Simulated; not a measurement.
# Te_H in AlH₃ by PBEsol and r²SCAN

Te on an H site (Te_H) in AlH₃ (R3̄c), in a supercell of 64 atoms, run with PBEsol and with r²SCAN, both on PBEsol geometries. Chemical potentials are those of the pure elements in each functional. For H that is the H-rich limit. Other conditions shift all charge states alike, by an amount that depends on the compounds of Te too. Each panel has its own valence edge at zero. The table lists the levels that lie inside the gap in both.

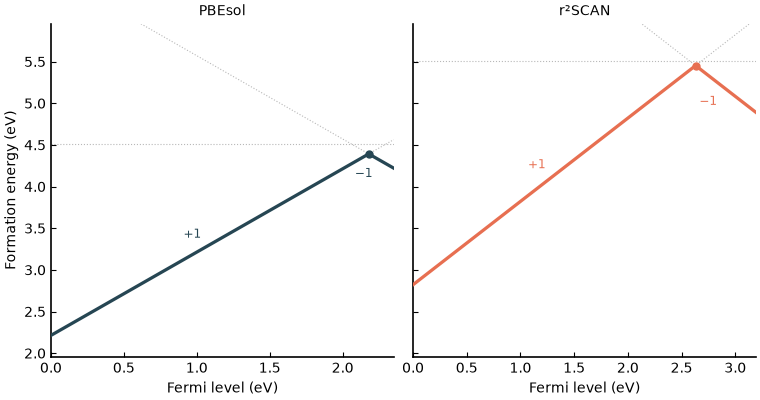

| level above the valence edge (eV) | PBEsol | r²SCAN |
| --- | --- | --- |
| ε(+1/−1) | 2.18 | 2.63 |
| gap | 2.35 | 3.19 |

The gap opens from 2.35 eV in PBEsol to 3.19 eV in r²SCAN. Through the gap the lowest state goes +1 → −1 in both. ε(+1/−1) moves up by 0.45 eV, counted from each one's valence edge. Charge states from +1 to −1 were run. Levels within about 0.2 eV of a band edge can't be told from shallow ones in a cell of 64 atoms. Dotted lines continue the other charge states. The host's structure is taken as given; whether AlH₃ has it at room conditions isn't tested.

Values given without a source come from calculations.

Measured cost of this study's runs, whether or not they are used above, all on 4 threads of Arm Neoverse V1, shared host:

| run | level | formula | atoms | charge | k-mesh | cutoff | runs | wall time |
| --- | --- | --- | --- | --- | --- | --- | --- | --- |
| relaxation of atoms | PBEsol | Al16TeH47 | 64 | -1 to +1 | 1×1×1 | 420 eV | 2 | 24 to 38 s each |
| relaxation of atoms | PBEsol, spin-polarised | Al16TeH47 | 64 | 0 | 1×1×1 | 420 eV | 1 | 47 s |
| relaxation of atoms and bands | PBEsol | AlH3 | 8 | 0 | 2×2×2 | 420 eV | 1 | 1.8 s |
| SCF, from a saved state | PBEsol | Al16TeH47 | 64 | -1 to +1 | 2×2×2 | 420 eV | 2 | 16 s each |
| SCF, from a saved state | PBEsol, spin-polarised | Al16TeH47 | 64 | 0 | 2×2×2 | 420 eV | 2 | 29 to 34 s each |
| SCF and fields at the nuclei, from a saved state | PBEsol, spin-polarised | Al16TeH47 | 64 | 0 | 2×2×2 | 420 eV | 1 | 36 s |
| SCF and bands | PBEsol | AlH3 | 8 | 0 | 4×4×4 | 420 eV | 1 | 1.7 s |
| place-levels (post-processing) | PBEsol | Al16TeH47 | 64 | 0 | – | – | 1 | 0.31 s |
| SCF | r2SCAN | Al16TeH47 | 64 | -1 to +1 | 2×2×2 | 500 eV | 2 | 18 s each |
| SCF | r2SCAN, spin-polarised | Al16TeH47 | 64 | 0 | 2×2×2 | 500 eV | 1 | 68 s |
| SCF and bands | r2SCAN | AlH3 | 8 | 0 | 4×4×4 | 500 eV | 1 | 3.7 s |
| place-levels (post-processing) | r2SCAN | Al16TeH47 | 64 | 0 | – | – | 1 | 0.19 s |

Each time is that of one step. Some steps read the files of earlier runs, which need not all be listed here.
